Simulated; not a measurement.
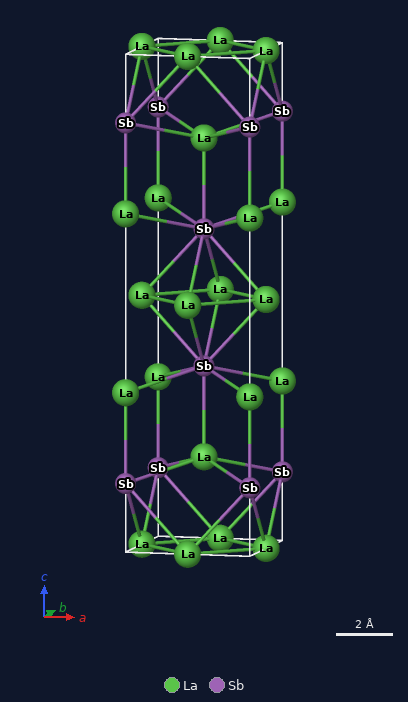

The structure as given in the input (ball-and-stick view of the cell 2 times as large as that of the calculation, set on its symmetry axes, seen slightly off an axis). An atom can appear more than once, as a periodic image.

**Single-point calculation of La2Sb**

The run: single-point calculation of La2Sb (I4/mmm, 6 atoms in the cell). Method and program: DFT r2SCAN, scalar-relativistic, plane waves, PAW, no spin polarisation.

The structure derives from an entry of the Crystallography Open Database.

The input
```yaml
crystal:
  lattice:
    - [0.0, -4.629, 0.0]
    - [4.629, 0.0, 0.0]
    - [-2.3145, 2.3145, 9.049]
  atoms:
    - { symbol: La, position: [0.5, 0.0, 0.0] }
    - { symbol: La, position: [0.0, 0.5, 0.0] }
    - { symbol: La, position: [0.3203, 0.3203, 0.6406] }
    - { symbol: La, position: [0.6797, 0.6797, 0.3594] }
    - { symbol: Sb, position: [0.1377, 0.1377, 0.2754] }
    - { symbol: Sb, position: [0.8623, 0.8623, 0.7246] }
basis:
  ecutwfc: 500
  fft_grid_basis: typed
kpoints:
  mp_grid: { grid: [8, 8, 8] }
hamiltonian:
  xc: r2scan
  pseudopotentials: { kind: paw }
scf:
  occupations: { method: gaussian, width: 0.05 }
  n_extra_bands: 6
output:
  forces: true
  stress: false
  eigenvalues: true
  bader: false
  write_density: false
  volumetric_format: npy
  band_densities:
    - { e_range: [-0.25, 0.25] }
    - { e_range: [-1.2, 0.0] }
    - { e_range: [-3.89, -2.58] }
    - { e_range: [-2.58, -1.29] }
    - { e_range: [-9.93, -9.0] }
    - { e_range: [-18.56, -15.9] }
  dos:
    e_range: [-30, 8]
    de: 0.02
    method: { smearing: { sigma: 0.03, scheme: gaussian } }
    projected: { site_lists: { La: [La], Sb: [Sb] } }
checkpoint:
  read: start.run
  write: ck
  compress: false
  write_wavefunctions: false
  write_every: 100000
```

Hardware: 2 threads of Intel Xeon @ 2.50GHz (Skylake/Cascade Lake), 189 GiB of memory available, shared host.

Launch command:
```bash
dft run input.yaml --threads 2 --pin off --max-ram 4096MiB --backend cpu --events-out ev --progress --plain --runs-dir out
```

Log
```
La: projections on atomic orbitals take those of the free atom [Kr 4d10] 4f0 5s2 5p6 5d1 6s2, of charge +0.00 (hamiltonian.pseudopotentials.projection_atoms); the dataset's partial waves leave at most 1.9e-5 of an orbital's norm unspanned inside its sphere
scf.n_extra_bands = 6 over 37 filled bands (N_el = 74.0): the run solves 43 bands
Engine: dft, x86_64-unknown-linux-gnu
Pseudopotentials: kind: paw
Pseudopotential: La, paw, valence charge 11, recommended cutoff 500 eV (meta_gga), La.paw
Pseudopotential: Sb, paw, valence charge 15, recommended cutoff 500 eV (meta_gga), Sb.paw
Functional definition: r2SCAN
  parameter k0 = 0.174
  parameter k1 = 0.065
  parameter a1 = 4.9479
  exchange = r2scan_x(k0 = k0, k1 = k1, a1 = a1)
  correlation = r2scan_c
Crystal: 6 atoms, lattice volume = 193.899 Å³
Basis set: ecut = 500 eV, 4917 PW (Γ), exchange–correlation on 144×144×288 points (64 copies of the dense FFT grid, shifted against one another)
Bands: 43, of which v1, the nominal top of the filled ones, is band 37 counted from 1 (36 counted from 0)
Symmetry: 16 space group operations
Space group: I4/mmm (ITA 139), of the structure as read, at distance tolerance 5.8e-5 Å
k-points: 59 of 512
Non-local potential: La, projectors of the file, l = 0: 3, l = 1: 2, l = 2: 2, l = 3: 3
Non-local potential: Sb, projectors of the file, l = 0: 2, l = 1: 2, l = 2: 2, l = 3: 2
PAW form: soft (Blöchl's): semilocal exchange-correlation on the pseudo side does not see the compensation charge
PAW frozen core: La, regenerated for the run's functional (the file was generated under x = pbe(κ = 0.804, μ = 0.2195149727645171), c = pbe(β = 0.06672455060314922))
PAW frozen core: Sb, regenerated for the run's functional (the file was generated under x = pbe(κ = 0.804, μ = 0.2195149727645171), c = pbe(β = 0.06672455060314922))
PAW one-centre angular grid: La, 974 points (default); XC on 160 Gauss nodes
PAW one-centre angular grid: Sb, 590 points (default); XC on 160 Gauss nodes
Initial density: read from a saved state, or passed on in memory by an earlier SCF of this step, an earlier step, the calling program or the single point that the run made first
Stability of the state it starts from, as read at its close in the unpolarized treatment: not read negative (Ritz values of 1 − χ₀K, real part plus size of imaginary part, from 0.90 to 1.1, by its mixing steps under the symmetry group of the SCF that read it)
Initial wavefunctions: pseudopotential atomic-orbital guess
Functional: x = r2scan, c = r2scan; τ floored in thin density (d = 2e-4 eV/Å³)
iter 1 solved again at ethr=7.39e-7 eV; its pass at ethr=3.10e-3 eV (dr2=5.47e-4 eV) is discarded
SCF iter   1: F=—  HF=-38063.382326 eV  |F-HF|=—  |Δ(HF+E_count)|=         —  Δρ=1.30e-6  dr2=1.35e-8  dr2_τ=1.65e-10  ethr=7.39e-7  ⟨swp⟩=3.3  Hψ=20357  notcnv=0
eigensolver tolerance schedule: the retry pair's looser diagonalisation over-reported the residual by 40590.23 of it (diagonalisation noise at an unbounded share of the residual, at the tolerance the schedule requests for it); recorded, not acted on — ethr = c·dr2/N_el stays at c = 1.0e-1
preconditioner: auto → Kerker (q_TF=auto, 2.324 Å⁻¹)  [metal: Δε(μ)=0.005 eV  Ē_g=4.276 eV  σ=0.050 eV  W_gap=0.05  n_scr=42 (ndim 8)  ℏωp=12.5 eV  f_vac=0.000  D(μ)=8.87/eV (n_scr^D=80)]
SCF iter   2: F=—  HF=-38063.382405 eV  |F-HF|=—  |Δ(HF+E_count)|=   7.86e-5  Δρ=8.72e-7  dr2=2.13e-9  dr2_τ=1.00e-10  ethr=1.82e-11  ⟨swp⟩=13.6  Hψ=16116  notcnv=0
SCF iter   3: F=-38063.382405 eV  HF=-38063.382405 eV  |F-HF|=1.16e-10  |Δ(HF+E_count)|=  5.02e-10  Δρ=5.88e-7  dr2=1.07e-9  dr2_τ=1.82e-11  ethr=2.88e-12  ⟨swp⟩=2.0  Hψ=6815  notcnv=0
SCF 1 converged in 3 iterations: F = -38063.382405 eV  dr2 = 1.07e-9
  greatest PAW one-centre occupation: 0.993 electrons in one spin orbital (limit 2), on the Sb atom at site 5 (counted from 0), in its partial waves of l = 2
NSCF: frozen V_eff on 8 k-points
SCF converged after 3 iterations
Free energy (F): -38063.382405 eV
Harris-Foulkes:  -38063.382405 eV  (|F-HF|=1.16e-10)
Internal energy: -38063.371320 eV  (E = F + TS)
E sigma→0 (E₀):  -38063.376863 eV
Entropy (-TS):   -0.011085 eV (-1.847 meV/atom)
Fermi energy:    11.738192 eV
--- Per-component energies (eV) ---
  E_band       = -471.931236
  E_kinetic    = 1188.804118
  E_local      = -4631.992807  (includes V_loc(G=0)·N_el)
  E_nonlocal   = 1102.380319
  E_hartree    = 1971.904312
  E_xc         = -786.515079
  E_vxc        = -850.876522  (∫ρ·V_xc dr)
  E_paw        = -30957.029779  (= ΣΔE_a)
  E_vpaw       = -1270.296331  (= ΣTr[D̂ρ^β])
  E_aug_tail   = -0.000001  (compensation charges beyond the density's cutoff)
  E_vtau       = 46.241067  (kinetic-family band-sum trace: ∫τ·v_τ [+ j·A + Jᵃ·Aᵃ] dr)
  E_ewald      = -5952.208527
  E_core_change = 1.286124  (= ΣΔE_core)
  E_smearing   = -0.011085  (= −TS)
  E_closure    = 0.000000  (closes the sum)
  Σ components = -38063.382405   (vs F -38063.382405, Δ=0.00e0)
--- Forces (eV/Å), atoms counted from 1 ---
  atom   1  La     0.00000000     0.00000000     0.00000000
  atom   2  La     0.00000000     0.00000000     0.00000000
  atom   3  La     0.00000000     0.00000000     0.07530235
  atom   4  La     0.00000000     0.00000000    -0.07530235
  atom   5  Sb     0.00000000     0.00000000     0.05248318
  atom   6  Sb     0.00000000     0.00000000    -0.05248318
  max |Σ_I F_I| component: 6.94e-18 eV/Å
--- Band table (eV; the first three rows and the last of 59) ---
  k-point 0: bands = ["-22.4396", "-22.3913", "-22.2678", "-21.6868", "-17.3865", "-17.3864", "-17.3836", "-17.3800", "-17.3775", "-17.3775", "-17.3774", "-17.3774", "-17.3726", "-17.3715", "-6.3197", "-6.3197", "-5.9852", "-5.7851", "-5.7347", "-5.7347", "-5.5755", "-5.5755", "-5.3360", "-4.9861", "-4.4860", "-4.4860", "1.8427", "2.4982", "7.8700", "9.5550", "9.5717", "9.6533", "9.6533", "10.4065", "10.4065", "10.9043", "11.0658", "11.4177", "11.8647", "12.4049", "12.4049", "13.1534", "13.4031"]
  k-point 1: bands = ["-22.4387", "-22.3925", "-22.2675", "-21.6868", "-17.3865", "-17.3864", "-17.3835", "-17.3800", "-17.3776", "-17.3776", "-17.3772", "-17.3772", "-17.3726", "-17.3715", "-6.3201", "-6.3201", "-5.9929", "-5.7660", "-5.7328", "-5.7328", "-5.5770", "-5.5770", "-5.3492", "-4.9861", "-4.4860", "-4.4860", "1.8669", "2.4767", "7.8956", "9.3464", "9.6143", "9.6143", "9.7406", "10.4638", "10.4638", "10.9048", "11.0209", "11.3698", "11.9476", "12.4376", "12.4376", "13.1577", "13.3408"]
  k-point 2: bands = ["-22.4364", "-22.3955", "-22.2668", "-21.6868", "-17.3865", "-17.3864", "-17.3835", "-17.3801", "-17.3778", "-17.3778", "-17.3771", "-17.3771", "-17.3726", "-17.3715", "-6.3211", "-6.3211", "-6.0080", "-5.7281", "-5.7281", "-5.7188", "-5.5807", "-5.5807", "-5.3851", "-4.9861", "-4.4862", "-4.4862", "1.9339", "2.4163", "7.9530", "9.1996", "9.5365", "9.5365", "9.7639", "10.5863", "10.5863", "10.9062", "10.9344", "11.3085", "12.1363", "12.5362", "12.5362", "13.1169", "13.2825"]
  k-point 58: bands = ["-22.4019", "-22.4018", "-21.9751", "-21.9751", "-17.3849", "-17.3848", "-17.3814", "-17.3807", "-17.3783", "-17.3783", "-17.3760", "-17.3760", "-17.3687", "-17.3686", "-6.7956", "-6.6569", "-5.9098", "-5.9098", "-5.6983", "-5.6983", "-5.6806", "-5.6246", "-5.2319", "-5.2319", "-4.3112", "-4.1946", "2.2312", "2.5789", "8.6665", "8.8381", "8.8381", "9.5603", "9.6894", "9.6894", "10.5252", "11.5292", "11.5292", "12.0877", "12.0877", "12.8150", "13.3511", "13.4770", "13.4770"]
--- Band densities, each state counted as filled ---
  window                                       electrons  max residual (eV)  cut levels
  e_range: [-0.25, 0.25]                        3.722656             1.2e-4           0
  e_range: [-1.2, 0]                            5.335938             4.3e-6           0
  e_range: [-3.89, -2.58]                       5.718750             2.3e-6           0
  e_range: [-2.58, -1.29]                       6.875000             2.3e-6           0
  e_range: [-9.93, -9]                          4.000000             2.3e-6           0
  e_range: [-18.56, -15.9]                     24.000000             9.7e-7           0
```

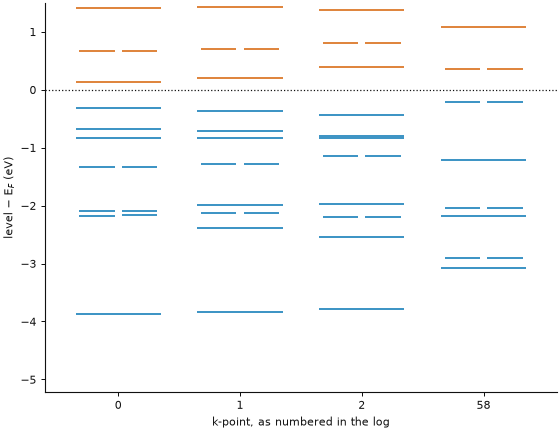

Kohn–Sham levels near the Fermi level (dotted) at the few k-points that the log prints; levels within 0.02 eV of each other stand side by side. The system is metallic on the full mesh.

Summary

```csv
quantity,value
outcome,converged
space group (tolerance 0.01 Å),I4/mmm (139)
electrons treated,74
free energy,−38063.3824 eV
Fermi energy,11.738 eV
gap on the k-point mesh,none (metallic)
largest force (length of the vector),0.075 eV/Å
wall time,76 s (CPU time 2.4 min)
peak memory,1.1 GiB
```
